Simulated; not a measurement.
# Bands by layer and vacuum level of monolayer T-CdCl2, strain -1 %, part 2 of 2

How far below the vacuum do the levels of monolayer T-CdCl2, strain -1 % lie, and where along the normal do they sit? Spin–orbit coupling is left out of the bands unless a step names it.

DFT, PBEsol, plane-wave PAW, scalar-relativistic; PAW set soft_1.

So far, gap on the k-mesh (eV): step 2 (relaxation) 4.01.

### 3. Layer-resolved bands, DOS and potential (continued)

Peaks of A(k,E) at the labelled points: for each region the eleven nearest the zero at most, each over 6 % of that point's highest, and the highest may be left out; weight and spread sum the levels within three half widths or 0.3 eV, so near peaks share levels. Peaks of the spectral function, the first 40 of 46 rows:

```
point  weight on  E (eV)  A (1/eV)  weight near the peak  rms spread of levels (eV)
    K      total   -3.36     4.015                     1                          0
    K      total   -2.14     8.232                     2                          0
    K      total   -1.84     4.512                     1                          0
    K      total   -0.32     7.988                     2                          0
    K      total    5.44     3.966                     1                          0
    K        top   -3.36      1.09                 0.271                          0
    K        top   -2.14     2.437                 0.587                          0
    K        top   -1.84     1.678                 0.383                          0
    K        top   -0.32     2.519                 0.631                          0
    K        top    5.44     0.964                 0.243                          0
    K     middle   -3.36     0.888                 0.221                          0
    K     middle   -2.14     1.735                 0.432                          0
    K     middle   -1.86     0.281                 0.473                      0.087
    K     middle   -0.32      1.28                  0.32                          0
    K     middle    5.44       1.3                 0.328                          0
    Γ      total   -2.72     3.998                     1                          0
    Γ      total   -0.64     9.675                     3                      0.047
    Γ      total       0     8.112                     2                          0
    Γ      total       4     3.983                     1                          0
    Γ        top   -2.72     1.007                 0.251                          0
    Γ        top   -0.64     3.527                 1.061                      0.045
    Γ        top       0     2.929                 0.722                          0
    Γ        top       4     0.927                 0.232                          0
    Γ     middle   -2.72     1.114                  0.28                          0
    Γ     middle   -0.72     0.709                 0.233                       0.05
    Γ     middle       0     1.033                 0.257                          0
    Γ     middle       4     0.966                 0.243                          0
    M      total   -3.34     4.064                     1                          0
    M      total   -2.76      4.09                     1                          0
    M      total    -1.5     4.742                     2                      0.085
    M      total   -1.34     4.733                     2                      0.085
    M      total   -0.18     5.313                     2                      0.061
    M      total    -0.1     5.276                     2                      0.061
    M      total    4.84     3.987                     1                          0
    M        top   -3.34     1.056                 0.259                          0
    M        top   -2.76     1.319                 0.324                          0
    M        top    -1.5     1.606                 0.662                      0.085
    M        top   -1.34     1.524                 0.662                      0.085
    M        top   -0.08     1.849                 0.654                       0.06
    M        top    4.84     0.955                 0.239                          0
```

The DOS has structure finer than the step of the table below, so its rows give means over 1 eV, whole bins alone (the curve runs from -15.5 to 9.45 eV). Peaks (eV: height): total -13.1: 11.9, -6.0: 19.2, -1.4: 5.09, -0.2: 9.34; Cl 3p -3.3: 2.82, -1.4: 4.88, -0.2: 8.69; Cd 4d -6.0: 18.5; Cl 3s -13.1: 11.4; Cd 5s -13.5: 0.275, -3.3: 1.18, 5.1: 1.93.

* holds the states left over by the projection beside any projected weight of its own. The DOS by E, zero at the valence-band maximum; means over each step; values in states/eV/cell:

| E (eV) | total | Cl 3p | Cd 4d | Cl 3s | Cd 5s | Cd 5p* |
| --- | --- | --- | --- | --- | --- | --- |
| -14 | 0.305 | 0.00216 | 4.0e-4 | 0.253 | 0.0490 | 6.4e-5 |
| -13 | 3.70 | 0.0158 | 0.0784 | 3.50 | 0.0977 | 0.00118 |
| -12 | 0 | 0 | 0 | 0 | 0 | 0 |
| -11 | 0 | 0 | 0 | 0 | 0 | 0 |
| -10 | 0 | 0 | 0 | 0 | 0 | 0 |
| -9 | 0 | 0 | 0 | 0 | 0 | 0 |
| -8 | 0 | 0 | 0 | 0 | 0 | 0 |
| -7 | 0.262 | 0.0200 | 0.241 | 6.7e-4 | 1.5e-4 | 4.8e-4 |
| -6 | 9.74 | 0.418 | 9.22 | 0.0752 | 0.0156 | 0.0113 |
| -5 | 4.1e-4 | 0 | 3.9e-4 | 0 | 0 | 0 |
| -4 | 0.0521 | 0.0341 | 0.00232 | 6.1e-4 | 0.0149 | 2.7e-4 |
| -3 | 2.35 | 1.66 | 0.0872 | 0.0782 | 0.495 | 0.0267 |
| -2 | 2.50 | 2.35 | 0.0630 | 0.00631 | 0.00321 | 0.0805 |
| -1 | 3.31 | 3.18 | 0.0579 | 0.00491 | 0.00357 | 0.0642 |
| 0 | 3.79 | 3.53 | 0.242 | 0.00141 | 6.5e-4 | 0.0155 |
| 1 | 0 | 0 | 0 | 0 | 0 | 0 |
| 2 | 0 | 0 | 0 | 0 | 0 | 0 |
| 3 | 0 | 0 | 0 | 0 | 0 | 0 |
| 4 | 0.135 | 0.0346 | 1.3e-4 | 0.0147 | 0.0828 | 0.00269 |
| 5 | 1.82 | 0.535 | 0.00100 | 0.0573 | 1.09 | 0.131 |
| 6 | 0.137 | 0.0153 | 2.3e-5 | 4.7e-4 | 0.0301 | 0.0915 |
| 7 | 1.16 | 0.0198 | 1.5e-4 | 0.00281 | 0.0161 | 1.12 |
| 8 | 2.23 | 0.0328 | 3.1e-4 | 0.00174 | 0.0116 | 2.19 |

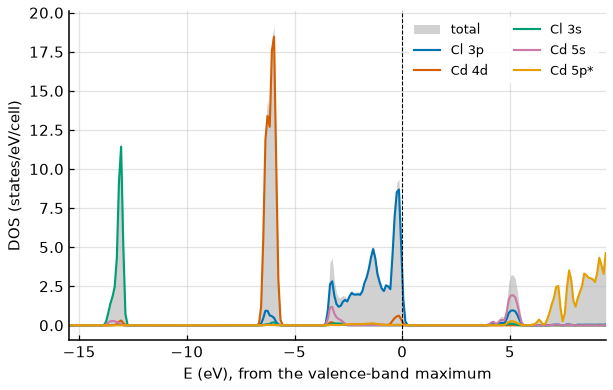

DOS against E.

This run's widths, added to any smearing of the DOS itself: Gaussian 0.2 eV, Lorentzian 0.05 eV plus 0.08 an eV of depth. Table of intensity by binding energy, zero at the valence-band maximum; values in % of the maximum within 13 eV:

```
binding energy (eV)  21.2 eV  40.8 eV  1486.7 eV  5414.7 eV  8047.8 eV
                 -1    0.813    0.256      0.364      0.415      0.485
                  0     52.8     4.75       10.3       8.64       8.66
                  1     38.2     1.87       6.01       5.08       5.35
                  2     28.4     2.04       5.20       4.86       5.40
                  3     19.7     2.62       6.11       11.7       18.6
                  4     2.43     2.48       2.86       3.50       4.25
                  5     1.94     8.66       8.79       9.03       9.27
                  6     16.3     96.5       96.4       96.5       96.5
                  7     2.72     13.9       14.1       14.3       14.5
                  8    0.622     2.96       3.12       3.54       3.91
                  9    0.292     1.30       1.55       2.20       2.76
                 10    0.175    0.802       1.22       2.33       3.28
                 11    0.119    0.691       1.55       3.88       5.87
                 12        -     1.12       3.78       11.0       17.2
                 13        -     3.88       15.7       48.0       75.4
                 14        -     1.48       5.89       18.0       28.4
                 15        -    0.480       1.64       4.84       7.57
```

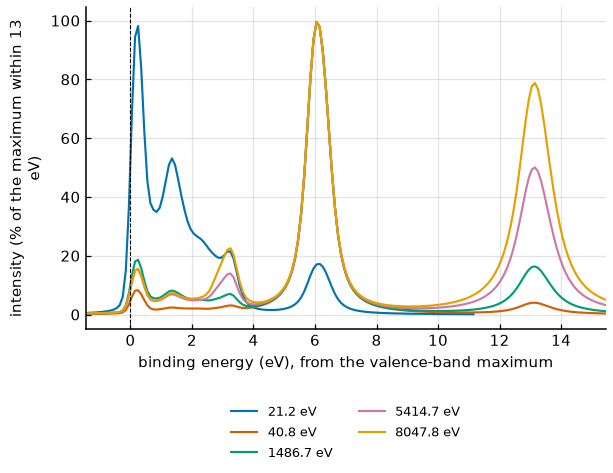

Intensity, plotted against binding energy.

Maxima picked by a test of local sharpness, so broad peaks and shoulders can be missing; peaks within 0.45 eV of a curve's cut are left out. Valence peaks, by row:

```csv
photon energy (eV),binding energy (eV),height (% of the maximum within 13 eV),main shell,its share (%)
21.2,6.125,17.33,Cd 4d,70.04
21.2,3.225,21.71,Cl 3p,98.51
21.2,1.325,53.13,Cl 3p,99.56
21.2,0.2252,100,Cl 3p,99.19
40.8,13.13,4.023,Cl 3s,81.08
40.8,6.075,100,Cd 4d,99.76
40.8,0.2252,8.451,Cd 4d,75.51
1487,13.13,16.4,Cl 3s,94.48
1487,6.075,100,Cd 4d,98.69
1487,3.225,7.029,Cl 3p,38.61
1487,1.375,8.151,Cl 3p,82.32
1487,0.2252,18.99,Cl 3p,66.27
5415,13.13,50.17,Cl 3s,96.78
5415,6.075,100,Cd 4d,97.3
5415,3.225,14.08,Cd 5s,55.56
5415,1.375,6.891,Cl 3p,71.29
5415,0.2252,15.77,Cl 3p,58.43
8048,13.13,78.95,Cl 3s,96.88
8048,6.075,100,Cd 4d,95.93
8048,3.225,22.75,Cd 5s,67.91
8048,1.375,7.29,Cl 3p,66.4
8048,0.2252,15.75,Cl 3p,57.63
```

From the valence-band maximum. Table of planar mean, electrostatic potential by z:

```csv
z (Å),"planar mean, electrostatic potential (eV)"
0,7.92
1,7.92
2,7.92
3,7.92
4,7.91
5,7.91
6,7.70
7,1.89
8,-2.03
9,-3.47
10,-2.15
11,3.07
12,7.76
13,7.91
14,7.92
15,7.92
16,7.92
17,7.92
```

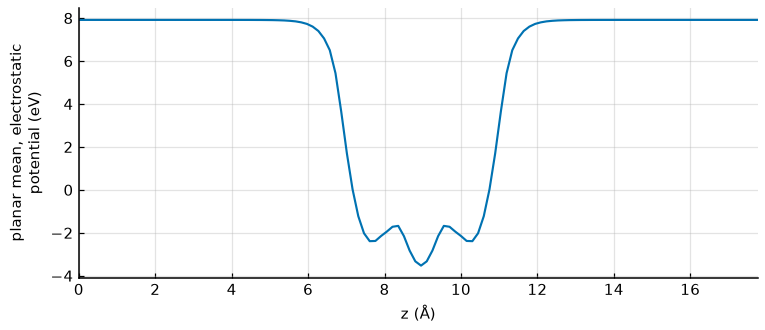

Planar mean, electrostatic potential, plotted against z.

The intensity has structure finer than the step of the table below, so its rows give means over 1 eV, whole bins alone (the curve runs from -15.5 to 1.45 eV). Peaks (eV: height): Cl K-beta -0.4: 99.5; Cl K-beta, E along x -0.3: 87.4; Cl K-beta, E along y -0.3: 87.4; Cl K-beta, E along z -0.4: 125; Cl L2,3 -13.2: 99.8.

Shapes are the site's partial DOS without matrix elements, which overweights lines from ligand s bands. The intensity by emission energy less the core level's binding energy, zero at the valence-band maximum; means over each step; values in % of the unpolarised maximum:

```
emission energy less the core level's binding energy (eV)  Cl K-beta  Cl K-beta, E along x  Cl K-beta, E along y  Cl K-beta, E along z  Cl L2,3
                                                      -14      0.374                 0.307                 0.307                 0.508     41.6
                                                      -13      0.476                 0.379                 0.379                 0.670     84.2
                                                      -12      0.460                 0.426                 0.426                 0.528     26.2
                                                      -11      0.523                 0.522                 0.522                 0.525     7.88
                                                      -10      0.672                 0.689                 0.689                 0.639     3.68
                                                       -9      0.949                 0.990                 0.990                 0.869     2.15
                                                       -8       1.59                  1.69                  1.69                  1.38     1.48
                                                       -7       4.04                  4.45                  4.45                  3.22     1.55
                                                       -6       7.10                  7.51                  7.51                  6.30     3.24
                                                       -5       5.49                  5.75                  5.75                  4.96     1.07
                                                       -4       13.2                  14.4                  14.4                  10.6    0.995
                                                       -3       36.7                  38.0                  38.0                  34.2     3.47
                                                       -2       59.8                  63.5                  63.5                  52.4    0.985
                                                       -1       81.5                  79.5                  79.5                  85.4    0.562
                                                        0       70.8                  64.3                  64.3                  83.9    0.323
```

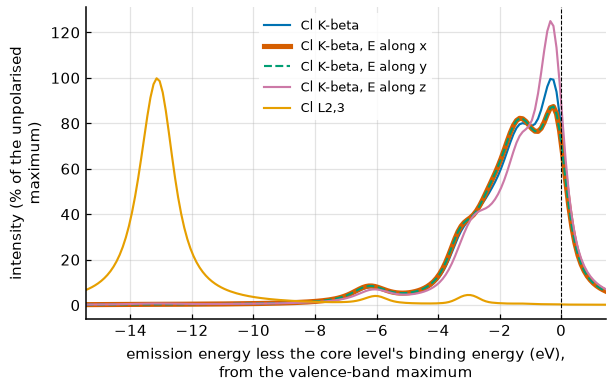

Intensity, plotted against emission energy less the core level's binding energy.

Sums over each group's atoms; left-over states aren't shared out by site. Site centres, by row:

| group | element | shell | occupied states | centre of occupied part (eV) | centre up to the window's top (eV) |
| --- | --- | --- | --- | --- | --- |
| layer 1 | Cl | 3s | 1.958 | -12.78 | -12.43 |
| layer 1 | Cl | 3p | 5.604 | -1.499 | -1.097 |
| layer 2 | Cd | 5s | 0.6797 | -5.43 | 1.376 |
| layer 2 | Cd | 4d | 9.99 | -5.938 | -5.935 |
| layer 3 | Cl | 3s | 1.958 | -12.78 | -12.43 |
| layer 3 | Cl | 3p | 5.604 | -1.499 | -1.097 |

The broadened DOS, unweighted empty DOS has structure finer than the step of the table below, so its rows give means over 1 eV, whole bins alone (the curve runs from -0.950 to 8.85 eV). Peaks (eV: height): 5.1: 2.45.

Broadened DOS, unweighted empty DOS against E, zero at the valence-band maximum; means over each step:

```csv
E (eV),"broadened DOS, unweighted empty DOS (states/eV/cell)"
2,0
3,3.5e-4
4,0.166
5,1.65
6,0.273
7,1.21
8,2.21
```

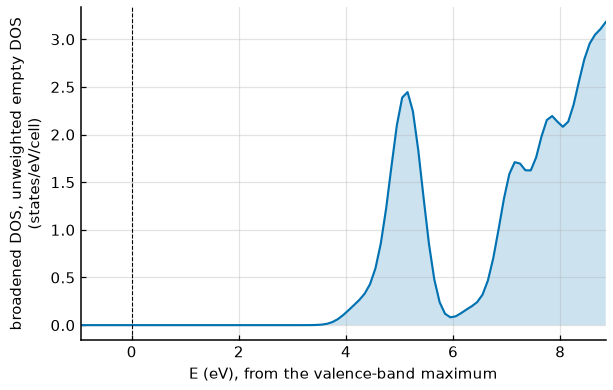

Broadened DOS, unweighted empty DOS against E.

The spectra weight each projected shell by its atomic cross section (Dirac–Hartree–Slater) and angular factor, for linear light with the analyser at 0° from the polarisation. Broadening, on top of any smearing of the DOS itself: a Gaussian of 0.2 eV and a Lorentzian of 0.05 eV plus 0.08 times the binding energy (full widths), Fermi edge at 300 K. Each atom is damped by exp[−depth/(λ cos θ)], θ = 45° from the normal, λ from the universal curve. Curves are cut 10 eV under the photon energy, above any shell that the free atom's threshold puts out of reach, or at the lower edge of the window: 11.2 eV at 21.2 eV, 15.5 eV at 40.8 eV, 15.5 eV at 1486.7 eV, 15.5 eV at 5414.7 eV and 15.5 eV at 8047.8 eV. A star in tables and legends marks shells that hold the states left over by the projection (0.7 % of the filled ones), a stand-in for orbitals that the files don't project on. Dipole terms alone, which is rough above 3 keV; no background, satellites or final-state effects.

Share of each shell in the spectrum's area (%), by photon energy:

```
shell  21.2 eV  40.8 eV  1486.7 eV  5414.7 eV  8047.8 eV
Cl 3s      0.0      4.8       17.4       39.7       49.7
Cl 3p     90.9      2.4       11.2        5.9        4.7
Cd 5s      0.0      0.1        0.9        3.8        6.0
Cd 4d      9.0     92.7       70.4       50.4       39.5
```

Regions along c: top from 10.0 to 14.4 Å, middle from 8.4 to 9.6 Å.

States with weight above 0.08 nearest the zero at K of the zone, within the window kept, -6.0 to 5.5 eV (levels that the program groups as degenerate share a row):

| E (eV) | weight, total | weight, top | weight, middle |
| --- | --- | --- | --- |
| -5.94 | 1.00 | 0.03 | 0.70 |
| -3.36 | 1.00 | 0.27 | 0.22 |
| -2.14 | 2.00 | 0.59 | 0.43 |
| -1.83 | 1.00 | 0.38 | 0.04 |
| -0.32 | 2.00 | 0.63 | 0.32 |
| 5.45 | 1.00 | 0.24 | 0.33 |

States with weight above 0.08 nearest the zero at Γ of the zone, within the window kept, -6.0 to 5.5 eV (levels that the program groups as degenerate share a row):

```csv
E (eV),"weight, total","weight, top","weight, middle"
-2.71,1.00,0.25,0.28
-0.72,1.00,0.30,0.13
-0.62,2.00,0.76,0.10
0.00,2.00,0.72,0.26
4.01,1.00,0.23,0.24
```

States with weight above 0.08 nearest the zero at M of the zone, within the window kept, -6.0 to 5.5 eV (levels that the program groups as degenerate share a row):

```
E (eV)  weight, total  weight, top  weight, middle
 -5.86           1.00         0.00            0.94
 -5.80           1.00         0.03            0.79
 -3.34           1.00         0.26            0.27
 -2.75           1.00         0.32            0.15
 -1.51           1.00         0.34            0.10
 -1.34           1.00         0.32            0.15
 -0.19           1.00         0.28            0.19
 -0.07           1.00         0.37            0.11
  4.85           1.00         0.24            0.32
```

The largest force component on a free atom is 0.028 eV/Å, so the atoms are at rest for these settings too.

### 4. Results

```yaml
ionisation_potential: 7.92 eV
electron_affinity_kohn_sham: 3.91 eV
```

In words: The valence top of monolayer T-CdCl2, strain -1 % lies 7.92 eV below the vacuum and the lowest empty level 3.91 eV. The gap on the path is direct at Γ. At 21.2 eV the valence spectrum has its highest listed peaks within 10.8 eV at 0.2 eV (Cl 3p) and 1.3 eV (Cl 3p). At 1486.7 eV the valence spectrum has its highest listed peak within 13 eV at 6.1 eV (Cd 4d). The shell named is the one with most of the intensity, cross sections included, not always the one with most states there. In the main run, from 1486.7 eV towards hard X-rays the Cl 3s share grows by 32 points, as its cross section falls more slowly with photon energy than those of the shells it gains on. The strain counts from the parent's lattice, not from this functional's own. Semilocal functionals put filled localised shells such as Cd 4d too near the top of the filled states. Spin–orbit coupling is left out, which matters for the heavy atoms here. The affinity uses the Kohn–Sham gap, which is too small, so the true affinity is lower and the true ionisation potential usually higher.

Measured cost of the runs behind these results (CdCl2, 3 atoms, cutoff 420 eV), all on 4 threads of Arm Neoverse V1, shared host:

| run | level | k-mesh | wall time |
| --- | --- | --- | --- |
| relaxation of atoms | PBEsol+D3(BJ) | 6×6×1 | 2.3 s |
| SCF, states at listed k-points and DOS | PBEsol | 12×12×1 | 4.4 s |

[Logs are printed without paths, hosts, clocks, repeated set-up lines and the standing remarks that a program may print on its own settings, such as how far it seeks lower states.]

[Hosts, paths, dates, database ids (printed as entryN), source tags and the programs' standing remarks are cut or masked in the printed files.]

[Maps of the electrostatic potential energy from the program leave out the sawtooth potential of an applied field or a dipole correction, so their vacuum need not be flat; work functions include it.]
